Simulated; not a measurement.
# The band structure of AgI

AgI in the tetragonal space group P4/nmm, with a = 4.580 Å and c = 6.000 Å. These bands were computed with LDA (a plane-wave cutoff of 420 eV and 6 × 6 × 6 k-points). Dots are the computed points. Zero is the top of the valence band.

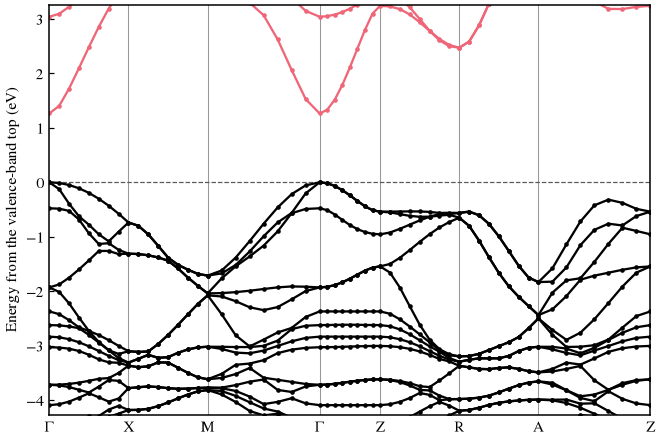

## Exercises

1. Where on the path does the valence band peak?
2. Where is the bottom of the conduction band?
3. Is the gap on this path direct, and how large is it?

## Answers

1. At Γ.
2. At Γ.
3. Direct, 1.26 eV.

LDA as a rule gives too small a gap, so the measured one is probably larger. No spin–orbit coupling is included, which for I changes the bands noticeably.

Wall times of the underlying runs (LDA, AgI, 4 atoms, k-mesh 6×6×6, cutoff 420 eV), all on 2 threads of Arm Neoverse V2, shared host:

| run | dense mesh | wall time |
| --- | --- | --- |
| relaxation of atoms | – | 28 s |
| SCF, dense-mesh levels and bands, from a saved state | 12×12×10 | 23 s |
